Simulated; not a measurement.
# C2H2S: trial inputs and their diagnosis

3 inputs were typed for C2H2S. Each is run as it stands; the log then has to tell whether the result can be used.

Computed with an electronic-structure code, Gaussian basis. Level: the settings change from run to run.

## (1) The geometry

The structure was relaxed beforehand with PBE0-D4 in a triple-zeta def2 set.

SMILES `C=C=S`, 5 atoms, charge 0, spin multiplicity 1.

Atoms are counted from 1 here; the program's logs count them from 0.

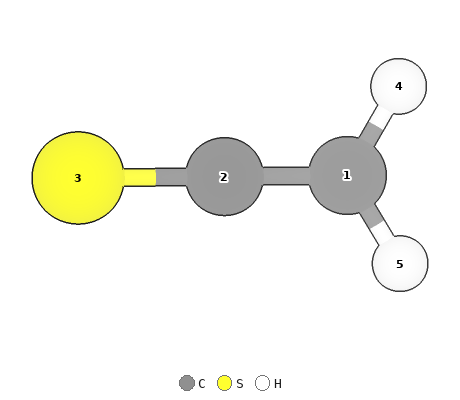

The structure; carbon grey, sulfur yellow, hydrogen white; atoms are numbered from 1 in the order of the file.

## (2) Input 1

in.yaml reads:

```yaml
crystal:
  periodic: [false, false, false]
  atoms:
    - {symbol: C, position_ang: [0.618587, -0.224276, 0.035936]}
    - {symbol: C, position_ang: [-0.510568, 0.196126, -0.076808]}
    - {symbol: S, position_ang: [-1.983882, 0.834846, -0.336656]}
    - {symbol: H, position_ang: [1.471850, 0.042595, -0.548452]}
    - {symbol: H, position_ang: [0.728388, -0.863993, 0.945749]}
basis:
  gaussian: {orbitals: def2-SVPD, fitting: {mean_field: def2-universal-jkfit}}
magnetization: {spin_polarized: true, initial_magnetization: 2}
hamiltonian: {xc: {name: HF}}
relax: {f_tol: 0.0001, max_steps: 2}
output: {forces: true}
```

On the command line:

```
dft run in.yaml --threads 2 --pin off --events-out ev --progress --plain --max-ram 4352MiB
```

What it wrote:

```text
Functional definition: HF
  name "HF"
  cite "Fock, Z. Phys. 61, 126 (1930) doi:10.1007/BF01340294"
  parent pbe
  exchange = exact_x
  correlation = 0
314 factors; integrals over basis functions are off by at most 2.7e-1 eV
mean field evaluation 1: about -12899.4801 eV, gradient 1.5e1 eV
mean field evaluation 2: about -12900.8341 eV, gradient 7.4e0 eV
mean field evaluation 4: about -12901.3052 eV, gradient 9.7e-1 eV
mean field evaluation 8: about -12901.3394 eV, gradient 1.4e-5 eV
mean field evaluation 16: about -12901.2892 eV, gradient 5.3e-1 eV
mean field evaluation 32: about -12901.0537 eV, gradient 9.9e-1 eV
mean field evaluation 64: about -12899.4792 eV, gradient 1.5e1 eV
mean field -12901.33940700 eV, -474.1154783653 hartree, gradient 1.4e-5 eV, S^2 2.072148; 2 other end points of the search recorded, 0 dependent functions left out
the calculation of the forces begins
reference -12901.33940700 eV, -474.1154783653 hartree; 16, 14 occupied and 67, 69 virtual orbitals, 314 factors
relax step   1: F+E_penalty+E_count = -12901.33940700 eV  Δ(F+E_penalty+E_count) = +0.000e0 eV  max|allowed force component| = 9.260e0 eV/Å  Δτ_max = 0.0000 Å  (147 SCF iters, accepted)
these checks for a lower state are left out or cut short: starts, cluster_reference, orbital_swaps, neighbouring_geometries, increment
314 factors; integrals over basis functions are off by at most 2.9e-1 eV
mean field -12901.78730361 eV, -474.1319382621 hartree, gradient 2.5e-5 eV, S^2 2.154843; 0 other end points of the search recorded, 0 dependent functions left out
the calculation of the forces begins
reference -12901.78730361 eV, -474.1319382621 hartree; 16, 14 occupied and 67, 69 virtual orbitals, 314 factors
relax step   2: F+E_penalty+E_count = -12901.78730361 eV  Δ(F+E_penalty+E_count) = -4.479e-1 eV  max|allowed force component| = 3.376e0 eV/Å  Δτ_max = 0.1965 Å  (49 SCF iters, accepted)
Error: geometry relaxation did not converge after 2 steps: max|allowed force component| = 3.38e0 eV/Å (threshold 1.0e-4). Raise `relax.max_steps` over both its present limit and 2, loosen `relax.f_tol`, or start from a geometry closer to equilibrium. Where this run's directory can be resumed (`checkpoint.write`), a resume goes on for up to `relax.max_steps` more
```

Run time: 1.6 s. Hardware: 2 threads of Intel Xeon at 2.60GHz, shared host.

**Diagnosis.** It stopped unconverged. The relaxation is allowed too few steps for its threshold. The start was also shaken off the relaxed geometry, so there is far to go. It also asks for charge 0 and multiplicity 3, another species or state than the molecule above. Fix: raise relax.max_steps, and set charge and spin to those of the species named.

## (3) Input 2

in.yaml reads:

```yaml
crystal:
  periodic: [true, true, true]
  atoms:
    - {symbol: C, position_ang: [0.557867, -0.264286, 0.096572]}
    - {symbol: C, position_ang: [-0.610503, 0.267896, -0.127147]}
    - {symbol: S, position_ang: [-2.000969, 0.901445, -0.393152]}
    - {symbol: H, position_ang: [1.411184, 0.002330, -0.515762]}
    - {symbol: H, position_ang: [0.692422, -0.980987, 0.898090]}
basis:
  gaussian: {orbitals: def2-SVPD}
magnetization: {spin_polarized: true, initial_magnetization: 0}
hamiltonian: {xc: {name: B2PLYP}}
output: {forces: true}
```

Same command.

What it wrote:

```text
Error: YAML parse error: error: line 2 column 3: crystal: missing field `lattice` (a structure is typed as `lattice` and `atoms`, a molecule's as `atoms` in Å alone, or read from a run's directory, `checkpoint`)
 --> <input>:2:3
  |
1 | crystal:
2 |   periodic: [true, true, true]
  |   ^ crystal: missing field `lattice` (a structure is typed as `lattice` and `atoms`, a molecule's as `atoms` in Å alone, or read from a run's directory, `checkpoint`)
3 |   atoms:
4 |     - {symbol: C, position_ang: [0.557867, -0.264286, 0.096572]}
  |
```

Wall time 0.05 s (2 threads of Intel Xeon at 2.60GHz, shared host).

What is wrong: The program refused the input. The molecule is marked periodic without a cell. To mend it, set periodic to false, or give a lattice.

## (4) Input 3

in.yaml reads:

```yaml
crystal:
  periodic: [false, false, false]
  atoms:
    - {symbol: C, position_ang: [0.557867, -0.264286, 0.096572]}
    - {symbol: C, position_ang: [-0.610503, 0.267896, -0.127147]}
    - {symbol: S, position_ang: [-2.000969, 0.901445, -0.393152]}
    - {symbol: H, position_ang: [1.411184, 0.002330, -0.515762]}
    - {symbol: h, position_ang: [0.692422, -0.980987, 0.898090]}
basis:
  gaussian: {orbitals: x2c-TZVPPall, fitting: {mean_field: def2-universal-jkfit}}
hamiltonian: {xc: {name: revPBE}, dispersion: d4}
```

The command is unchanged.

What it wrote:

```text
Error: YAML parse error: error: line 8 column 16: `h` is not an element symbol (H … Og, case-exact)
  --> <input>:8:16
   |
 6 |     - {symbol: S, position_ang: [-2.000969, 0.901445, -0.393152]}
 7 |     - {symbol: H, position_ang: [1.411184, 0.002330, -0.515762]}
 8 |     - {symbol: h, position_ang: [0.692422, -0.980987, 0.898090]}
   |                ^ `h` is not an element symbol (H … Og, case-exact)
 9 | basis:
10 |   gaussian: {orbitals: x2c-TZVPPall, fitting: {mean_field: def2-universal-jkfit}…
   |
```

It took 0.05 s on 2 threads of Intel Xeon at 2.60GHz, shared host.

What is wrong: The program refused the input. An element symbol is wrong. Fix: correct the symbol.

## (5) Summary

```
input                level          ended                                                      cause    time
    1         HF/def2-SVPD  not converged  the relaxation is allowed too few steps for its threshold   1.6 s
    2     B2PLYP/def2-SVPD        refused             the molecule is marked periodic without a cell  0.05 s
    3  revPBE/x2c-TZVPPall        refused                                 an element symbol is wrong  0.05 s
```

**Reading.** 1 not converged, 2 refused. A refusal costs next to no computing time.
